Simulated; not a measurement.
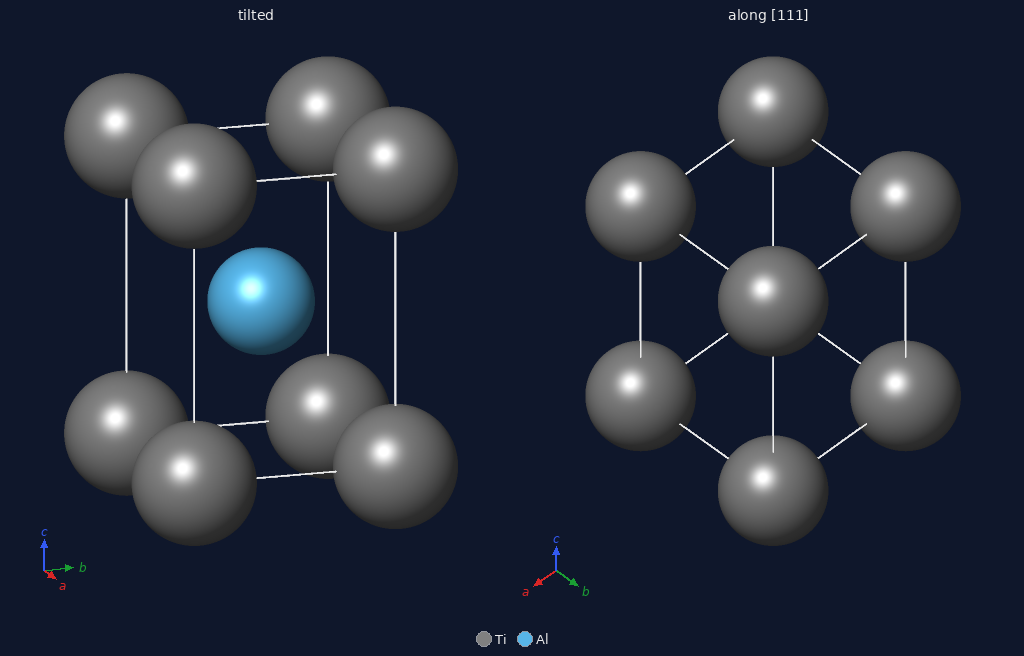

This spheres-only model is shown slightly off an axis and along [111]. Atoms at the boundary of the conventional unit cell (the box) are drawn once for each face, edge or corner they touch.

Summary of the structure:

- The solid is TiAl.
- The atoms follow space group P4/mmm (No. 123); the Bravais lattice is primitive tetragonal.
- Prototype: CuAu (L1₀) type.
- It has 2 atoms to the cell (1 Ti, 1 Al).
- About every Ti there are eight Al and four Ti in a cuboctahedral arrangement. The Al atoms are each bonded to eight Ti and four Al in a cuboctahedral arrangement.

Origin of the cell: a structure as deposited in the Crystallography Open Database. Earlier steps of the study, as a rule a relaxation of our own, may have changed the cell and positions, so they can lie some per cent off the listed ones. It was set up as input for a calculation with the program.

Timing: the r2SCAN single point behind this (8 atoms in its input) was stopped at its time limit after 4.6 min of wall time on one thread of Intel Xeon at 2.5 GHz (Skylake/Cascade Lake), with a peak memory of 1.7 GiB. The host was shared, and the program was a development build.
